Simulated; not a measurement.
**Run report: CaEu3, geometry relaxation (part 1 of 2)**

CaEu3 (P6₃/mmc, 8 atoms in the cell), computed with DFT PBEsol, scalar-relativistic, plane waves, PAW, spin-polarised.

The structure derives from a Materials Project entry. Figures and captions count atoms from 1; the log counts them from 0 in places.

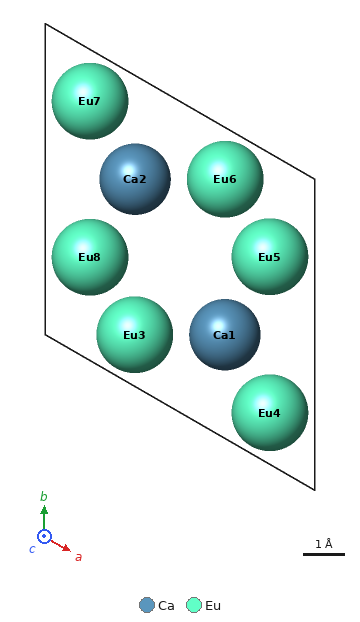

The input geometry (spheres-only view of the cell of the calculation, along the c axis; atoms are numbered from 1 in the order of the input). An atom can appear more than once, as a periodic image.

Results in brief:

```json
{"quantity": "outcome", "value": "converged"}
{"quantity": "space group (tolerance 0.01 Å)", "value": "P6₃/mmc (194)"}
{"quantity": "electrons treated", "value": "122"}
{"quantity": "free energy", "value": "−55573.8515 eV"}
{"quantity": "Fermi energy", "value": "8.686 eV"}
{"quantity": "gap on the k-point mesh", "value": "none (metallic)"}
{"quantity": "net moment of the cell", "value": "45.92 μB"}
{"quantity": "integrated absolute moment", "value": "45.92 μB"}
{"quantity": "pressure", "value": "−0.03 GPa"}
{"quantity": "final volume", "value": "312.48 Å³"}
{"quantity": "largest force (length of the vector) at the end", "value": "0.001 eV/Å"}
{"quantity": "final cell", "value": "a = 7.651 Å, b = 7.651 Å, c = 6.164 Å, α = 90.00°, β = 90.00°, γ = 120.00°"}
{"quantity": "hardware", "value": "8 threads of Arm Neoverse V1, 24 GiB of memory available, shared host"}
{"quantity": "wall time", "value": "76 s (CPU time 8.5 min)"}
{"quantity": "peak memory", "value": "2.2 GiB"}
```

The electronic state found may not be the lowest one.

Input file:
```yaml
crystal:
  lattice:
    - [7.6511696354, 0.0, 0.0]
    - [-3.8255848177, 6.6261072729, 0.0]
    - [0.0, 0.0, 6.1636402722]
  atoms:
    - { symbol: Ca, position: [0.6666666667, 0.3333333333, 0.25], spin: 0.26 }
    - { symbol: Ca, position: [0.3333333333, 0.6666666667, 0.75], spin: 0.26 }
    - { symbol: Eu, position: [0.3321641523, 0.1660820762, 0.75], spin: 7.87 }
    - { symbol: Eu, position: [0.8339179238, 0.1660820762, 0.75], spin: 7.87 }
    - { symbol: Eu, position: [0.8339179238, 0.6678358477, 0.75], spin: 7.87 }
    - { symbol: Eu, position: [0.6678358477, 0.8339179238, 0.25], spin: 7.87 }
    - { symbol: Eu, position: [0.1660820762, 0.8339179238, 0.25], spin: 7.87 }
    - { symbol: Eu, position: [0.1660820762, 0.3321641523, 0.25], spin: 7.87 }
basis:
  ecutwfc: 420
kpoints:
  mp_grid: { grid: [6, 6, 6] }
hamiltonian:
  xc: pbesol
scf:
  occupations: { method: gaussian, width: 0.05 }
  lower_state_search: "off"
output:
  forces: true
  stress: true
  eigenvalues: true
  populations: true
magnetization:
  spin_polarized: true
relax:
  adjacent_minimum: "off"
  f_tol: 0.005
  max_steps: 80
  cell: { stress_tol: 0.05 }
```

Launched with:
```bash
dft run input.yaml --threads 8 --pin off --max-ram 14336MiB --backend cpu --events-out ev --progress --plain --runs-dir out
```

Log:
```
Eu: projections on atomic orbitals take those of the free atom [Kr 4d10] 4f7 5s2 5p6 5d0 6s2, of charge +0.00 (hamiltonian.pseudopotentials.projection_atoms); the dataset's partial waves leave at most 1.0e-3 of an orbital's norm unspanned inside its sphere
Engine: dft, aarch64-unknown-linux-gnu
Pseudopotentials: kind: paw
Pseudopotential: Ca, paw, valence charge 10, recommended cutoff 420 eV (normal), Ca.paw
Pseudopotential: Eu, paw, valence charge 17, recommended cutoff 420 eV (normal), Eu.paw
Functional definition: PBEsol
  exchange = pbesol_x
  correlation = pbesol_c
Crystal: 8 atoms, lattice volume = 312.481 Å³
Basis set: ecut = 420 eV, 6171 PW (Γ), exchange–correlation on 108×108×90 points (8 copies of the dense FFT grid, shifted against one another)
Bands: 102, of which v1, the nominal top of the filled ones, is band 61 counted from 1 (60 counted from 0)
Symmetry: 24 space group operations
Space group: P63/mmc (ITA 194), of the structure as read, at distance tolerance 6.8e-5 Å
Magnetic group: BNS 194.263 (UNI 1493), of the structure as read, at distance tolerance 6.8e-5 Å
k-points: 28 of 216
Non-local potential: Ca, projectors of the file, l = 0: 3, l = 1: 2, l = 2: 2
Non-local potential: Eu, projectors of the file, l = 0: 3, l = 1: 2, l = 2: 2, l = 3: 3
PAW form: soft (Blöchl's): semilocal exchange-correlation on the pseudo side does not see the compensation charge
PAW frozen core: Ca, regenerated for the run's functional, and the local potential with it (the file was generated under x = pbe(κ = 0.804, μ = 0.2195149727645171), c = pbe(β = 0.06672455060314922))
PAW frozen core: Eu, regenerated for the run's functional, and the local potential with it (the file was generated under x = pbe(κ = 0.804, μ = 0.2195149727645171), c = pbe(β = 0.06672455060314922))
PAW one-centre angular grid: Ca, 110 points (default); XC on 64 Gauss nodes
PAW one-centre angular grid: Eu, 590 points (default); XC on 64 Gauss nodes
Initial density: superposition of atomic densities (chi_scale 0.1, normalization cell)
Starting moments: Σ|m| = 47.74 μB on 8 of 8 sites
Initial wavefunctions: pseudopotential atomic-orbital guess
Functional: x = pbesol(κ = 0.804, μ = 0.12345679012345678), c = pbesol(β = 0.046)
SCF iter   1: F=—  HF=-55563.010312 eV  |F-HF|=—  |Δ(HF+E_count)|=         —  Δρ=2.62e-1 (↑2.62e-1 ↓1.94e-1)  dr2=1.62e1  dr2_m=1.48e2  M=49.786 μB ∫|m|=49.786 μB  β_m=0.30  ethr=3.10e-3  ⟨swp⟩=8.1  Hψ=25625  notcnv=0  defer=3
preconditioner: auto → Kerker (q_TF=auto, 2.332 Å⁻¹)  [metal: Δε(μ)=0.005 eV  Ē_g=7.185 eV  σ=0.050 eV  W_gap=0.06  n_scr=70 (ndim 8)  ℏωp=18.3 eV  f_vac=0.000  D(μ)=12.67/eV (n_scr^D=118)]
spin=Collinear: Kerker preconditioning applied to the charge; magnetization (m = ρ↑ − ρ↓) channel mixes plain (no charge-response kernel on spin).
SCF iter   2: F=—  HF=-55567.576727 eV  |F-HF|=—  |Δ(HF+E_count)|=    4.57e0  Δρ=1.65e-1 (↑1.65e-1 ↓1.38e-1)  dr2=3.25e0  dr2_m=6.55e1  M=48.599 μB ∫|m|=48.599 μB  β_m=0.30  ethr=3.10e-3  ⟨swp⟩=4.1  Hψ=14702  notcnv=0  defer=563
SCF iter   3: F=—  HF=-55570.624453 eV  |F-HF|=—  |Δ(HF+E_count)|=    3.05e0  Δρ=9.93e-2 (↑8.74e-2 ↓9.93e-2)  dr2=3.98e-1  dr2_m=2.49e1  M=47.488 μB ∫|m|=47.488 μB  β_m=0.30  ethr=2.67e-3  ⟨swp⟩=5.9  Hψ=17342  notcnv=0  defer=614
SCF iter   4: F=—  HF=-55574.027153 eV  |F-HF|=—  |Δ(HF+E_count)|=    3.40e0  Δρ=1.14e-1 (↑1.14e-1 ↓6.74e-2)  dr2=6.75e0  dr2_m=2.33e1  M=48.026 μB ∫|m|=48.026 μB  β_m=0.30  ethr=3.27e-4  ⟨swp⟩=6.5  Hψ=21104  notcnv=0  defer=622
SCF iter   5: F=—  HF=-55573.085064 eV  |F-HF|=—  |Δ(HF+E_count)|=   9.42e-1  Δρ=4.93e-2 (↑4.90e-2 ↓4.93e-2)  dr2=5.12e-3  dr2_m=6.92e0  M=47.057 μB ∫|m|=47.057 μB  β_m=0.30  ethr=3.27e-4  ⟨swp⟩=7.5  Hψ=22209  notcnv=0  defer=670
SCF iter   6: F=—  HF=-55573.452101 eV  |F-HF|=—  |Δ(HF+E_count)|=   3.67e-1  Δρ=3.50e-2 (↑3.26e-2 ↓3.50e-2)  dr2=2.38e-2  dr2_m=3.27e0  M=46.788 μB ∫|m|=46.788 μB  β_m=0.30  ethr=4.19e-6  ⟨swp⟩=4.6  Hψ=14451  notcnv=0  defer=656
Mixer restart at iter 6: flushing history
spin-set hold released at iteration 6 (site moments contracting): the magnetisation degrees of freedom join the quasi-Newton model from the next iteration; the mixer history was flushed
SCF iter   7: F=—  HF=-55573.640047 eV  |F-HF|=—  |Δ(HF+E_count)|=   1.88e-1  Δρ=2.48e-2 (↑2.42e-2 ↓2.48e-2)  dr2=6.38e-3  dr2_m=1.71e0  M=46.648 μB ∫|m|=46.648 μB  β_m=0.65  ethr=4.19e-6  ⟨swp⟩=3.6  Hψ=11627  notcnv=0  defer=645
SCF iter   8: F=—  HF=-55573.933867 eV  |F-HF|=—  |Δ(HF+E_count)|=   2.94e-1  Δρ=1.90e-2 (↑1.90e-2 ↓1.57e-3)  dr2=9.83e-1  dr2_m=2.79e-1  M=45.665 μB ∫|m|=45.665 μB  β_m=0.40  ethr=4.19e-6  ⟨swp⟩=6.1  Hψ=18329  notcnv=0  defer=655
SCF iter   9: F=—  HF=-55573.850123 eV  |F-HF|=—  |Δ(HF+E_count)|=   8.37e-2  Δρ=2.40e-3 (↑2.40e-3 ↓6.71e-4)  dr2=2.42e-2  dr2_m=4.73e-3  M=46.158 μB ∫|m|=46.158 μB  β_m=0.55  ethr=4.19e-6  ⟨swp⟩=5.1  Hψ=14384  notcnv=0  defer=661
SCF iter  10: F=—  HF=-55573.849929 eV  |F-HF|=—  |Δ(HF+E_count)|=   1.94e-4  Δρ=9.92e-4 (↑9.92e-4 ↓4.70e-4)  dr2=6.21e-3  dr2_m=9.31e-4  M=46.130 μB ∫|m|=46.130 μB  β_m=0.77  ethr=4.19e-6  ⟨swp⟩=2.2  Hψ=6912  notcnv=0  defer=648
SCF iter  11: F=—  HF=-55573.851890 eV  |F-HF|=—  |Δ(HF+E_count)|=   1.96e-3  Δρ=1.13e-3 (↑1.13e-3 ↓1.22e-4)  dr2=4.04e-3  dr2_m=8.54e-4  M=46.022 μB ∫|m|=46.022 μB  β_m=0.84  ethr=4.19e-6  ⟨swp⟩=2.3  Hψ=7795  notcnv=0  defer=647
SCF iter  12: F=—  HF=-55573.851718 eV  |F-HF|=—  |Δ(HF+E_count)|=   1.72e-4  Δρ=5.38e-4 (↑5.38e-4 ↓5.41e-5)  dr2=9.25e-4  dr2_m=1.99e-4  M=45.970 μB ∫|m|=45.970 μB  β_m=0.55  ethr=3.31e-6  ⟨swp⟩=1.5  Hψ=5262  notcnv=0  defer=647
SCF iter  13: F=—  HF=-55573.851660 eV  |F-HF|=—  |Δ(HF+E_count)|=   5.71e-5  Δρ=1.82e-4 (↑1.82e-4 ↓1.54e-5)  dr2=1.04e-4  dr2_m=2.43e-5  M=45.934 μB ∫|m|=45.934 μB  β_m=0.62  ethr=7.58e-7  ⟨swp⟩=1.6  Hψ=5501  notcnv=0  defer=647
SCF iter  14: F=—  HF=-55573.851651 eV  |F-HF|=—  |Δ(HF+E_count)|=   9.74e-6  Δρ=4.67e-5 (↑4.67e-5 ↓6.46e-6)  dr2=6.81e-6  dr2_m=1.69e-6  M=45.924 μB ∫|m|=45.924 μB  β_m=0.81  ethr=8.55e-8  ⟨swp⟩=1.9  Hψ=5955  notcnv=0  defer=647
SCF iter  15: F=—  HF=-55573.851527 eV  |F-HF|=—  |Δ(HF+E_count)|=   1.24e-4  Δρ=3.88e-6 (↑3.88e-6 ↓1.99e-6)  dr2=7.58e-8  dr2_m=1.44e-8  M=45.923 μB ∫|m|=45.923 μB  β_m=0.90  ethr=8.20e-11  ⟨swp⟩=17.0  Hψ=44196  notcnv=0
iter 16 did not close the SCF: its close was put off until two iterations running show no level that it waits for move by more than its bar (scf_convergence_deferred on its scf_iter line)
SCF iter  16: F=-55573.851527 eV  HF=-55573.851527 eV  |F-HF|=1.62e-8  |Δ(HF+E_count)|=   4.40e-8  Δρ=3.03e-6 (↑3.03e-6 ↓5.34e-7)  dr2=2.61e-8  dr2_m=7.05e-9  M=45.923 μB ∫|m|=45.923 μB  β_m=0.95  ethr=6.22e-11  ⟨swp⟩=2.9  Hψ=17489  notcnv=0
SCF iter  17: F=-55573.851527 eV  HF=-55573.851527 eV  |F-HF|=5.02e-10  |Δ(HF+E_count)|=   3.85e-9  Δρ=5.81e-7 (↑5.81e-7 ↓2.57e-7)  dr2=8.64e-10  dr2_m=3.94e-10  M=45.923 μB ∫|m|=45.923 μB  ethr=2.14e-11  ⟨swp⟩=1.7  Hψ=14000  notcnv=0
SCF 1 converged in 17 iterations: F = -55573.851527 eV  dr2 = 8.64e-10
  greatest PAW one-centre occupation: 1.001 electrons in one spin orbital (limit 2), on the Eu atom at site 7 (counted from 0), in its partial waves of l = 0
relax step   1: F+E_penalty+E_count = -55573.85152657 eV  Δ(F+E_penalty+E_count) = +0.000e0 eV  max|allowed force component| = 6.363e-4 eV/Å  Δτ_max = 0.0000 Å  P = -0.026 GPa  Ω = 312.481 Å³  (17 SCF iters, dr2 threshold 1.00e-7 eV, accepted)
Initial density: handed on by an earlier stage of this run
Starting moments: Σ|m| = 47.74 μB on 8 of 8 sites; this step starts from the density that it was given
Initial wavefunctions: pseudopotential atomic-orbital guess (no wavefunctions were taken with the density)
iter 1 solved again at ethr=2.25e-6 eV; its pass at ethr=3.10e-3 eV (dr2=2.75e-3 eV) is discarded
SCF iter   1: F=—  HF=-55573.851655 eV  |F-HF|=—  |Δ(HF+E_count)|=         —  Δρ=1.98e-6 (↑1.98e-6 ↓1.21e-6)  dr2=1.56e-8  dr2_m=4.98e-9  M=45.923 μB ∫|m|=45.923 μB  β_m=0.30  ethr=2.25e-6  ⟨swp⟩=4.5  Hψ=47826  notcnv=0
eigensolver tolerance schedule: the retry pair's looser diagonalisation over-reported the residual by 175987.66 of it (diagonalisation noise at an unbounded share of the residual, at the tolerance the schedule requests for it); recorded, not acted on — ethr = c·dr2/N_el stays at c = 1.0e-1
preconditioner: auto → Kerker (q_TF=auto, 2.332 Å⁻¹)  [metal: Δε(μ)=0.005 eV  Ē_g=7.638 eV  σ=0.050 eV  W_gap=0.06  n_scr=70 (ndim 8)  ℏωp=18.3 eV  f_vac=0.000  D(μ)=13.74/eV (n_scr^D=130)]
spin=Collinear: Kerker preconditioning applied to the charge; magnetization (m = ρ↑ − ρ↓) channel mixes plain (no charge-response kernel on spin).
SCF iter   2: F=—  HF=-55573.851527 eV  |F-HF|=—  |Δ(HF+E_count)|=   1.28e-4  Δρ=3.27e-6 (↑3.27e-6 ↓3.60e-7)  dr2=2.43e-8  dr2_m=8.95e-9  M=45.923 μB ∫|m|=45.923 μB  β_m=0.30  ethr=1.28e-11  ⟨swp⟩=5.4  Hψ=17505  notcnv=0
SCF iter   3: F=—  HF=-55573.851527 eV  |F-HF|=—  |Δ(HF+E_count)|=   2.99e-9  Δρ=6.21e-7 (↑6.21e-7 ↓3.23e-7)  dr2=7.66e-10  dr2_m=5.26e-10  M=45.923 μB ∫|m|=45.923 μB  β_m=0.31  ethr=1.28e-11  ⟨swp⟩=1.5  Hψ=6849  notcnv=0
SCF iter   4: F=—  HF=-55573.851527 eV  |F-HF|=—  |Δ(HF+E_count)|=  1.53e-10  Δρ=5.24e-7 (↑5.24e-7 ↓2.53e-7)  dr2=5.39e-10  dr2_m=3.62e-10  M=45.923 μB ∫|m|=45.923 μB  β_m=0.66  ethr=1.00e-12  ⟨swp⟩=1.6  Hψ=5832  notcnv=0
SCF iter   5: F=-55573.851527 eV  HF=-55573.851527 eV  |F-HF|=1.46e-11  |Δ(HF+E_count)|=  5.89e-10  Δρ=9.84e-8 (↑9.84e-8 ↓5.83e-8)  dr2=2.83e-11  dr2_m=8.96e-12  M=45.923 μB ∫|m|=45.923 μB  ethr=1.00e-12  ⟨swp⟩=6.3  Hψ=28632  notcnv=0
SCF 2 converged in 5 iterations: F = -55573.851527 eV  dr2 = 2.83e-11
relax step   2: F+E_penalty+E_count = -55573.85152657 eV  Δ(F+E_penalty+E_count) = -1.055e-9 eV  max|allowed force component| = 6.340e-4 eV/Å  Δτ_max = 0.0000 Å  P = -0.026 GPa  Ω = 312.481 Å³  stress off target by 2.80e-2 GPa  SCF on the basis re-selected at this cell (its energy is not comparable with the rows above)  (5 SCF iters)
```

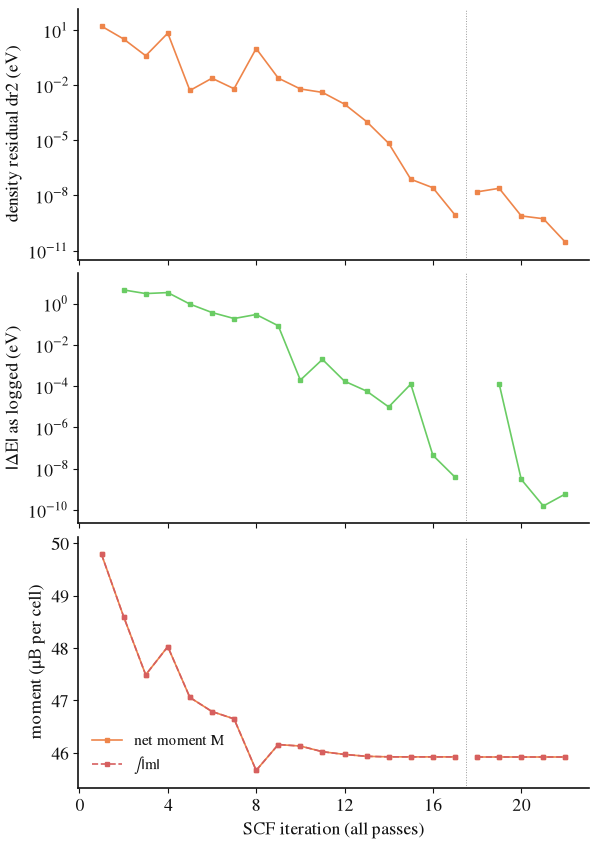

Convergence of the self-consistent field: density residual dr2, size of the energy change and magnetic moment against the SCF iteration. The dotted lines part the SCF passes of the relaxation: geometry steps, rejected trials and re-solves on a re-selected basis. The passes take 17 and 5 iterations. The net moment goes from 49.8 to 45.9 μB per cell.

```
basis re-selected at this cell: Δ(F+E_penalty+E_count) = -1.055e-9 eV, ΔP = +0.000 GPa vs the last step (what re-selecting the basis moved, of the pressure what is left beyond the Pulay correction that the steps carried, after the strain that the cell walked since its last selection, with what the two solves' SCF thresholds leave and, on support functions, any second-order correction that the steps lacked; it is no measure of the basis error at this ecutwfc). This SCF's stress stands 2.80e-2 GPa from its target on what of the cell is left free (relax.cell.stress_tol is 5.00e-2 GPa) and its largest allowed force component is 6.34e-4 eV/Å (relax.f_tol is 5.00e-3 eV/Å): within both
SCF converged after 5 iterations
Magnetization: 45.9232 μB (83.9616 up, 38.0384 down)
Absolute magnetization: 45.9233 μB (∫|ρ↑−ρ↓|, with the PAW one-centre terms)
Spin contamination: 0.0387 ħ² per cell (⟨S²⟩ above its minimum at these occupations)
Per-site moments (μB) at R_I (Å): [(0.2361658174781538, 1.5658852038100364), (0.23616581747815565, 1.5658852038100364), (7.1562757745083925, 1.5621620411289825), (7.156275774508402, 1.5621620411289825), (7.156275774508383, 1.5621620411289825), (7.1562757745083925, 1.5621620411289825), (7.1562757745084005, 1.5621620411289827), (7.15627577450838, 1.5621620411289825)]
Free energy (F): -55573.851527 eV
Harris-Foulkes:  -55573.851527 eV  (|F-HF|=1.46e-11)
Internal energy: -55573.834350 eV  (E = F + TS)
E sigma→0 (E₀):  -55573.842938 eV
Entropy (-TS):   -0.017177 eV (-2.147 meV/atom)
Fermi energy:    8.686337 eV
--- Per-component energies (eV) ---
  E_band       = -578.546766
  E_kinetic    = 2666.284360
  E_local      = -14572.854579  (includes V_loc(G=0)·N_el)
  E_nonlocal   = 2975.045783
  E_hartree    = 5684.585402
  E_xc         = -1323.466839
  E_vxc        = -1549.662224  (∫ρ·V_xc dr)
  E_paw        = -39392.012135  (= ΣΔE_a)
  E_vpaw       = -1466.531249  (= ΣTr[D̂ρ^β])
  E_aug_tail   = -0.000012  (compensation charges beyond the density's cutoff)
  E_ewald      = -11615.174906
  E_core_change = 3.758575  (= ΣΔE_core)
  E_smearing   = -0.017177  (= −TS)
  E_closure    = -0.000000  (closes the sum)
  Σ components = -55573.851527   (vs F -55573.851527, Δ=0.00e0)
```
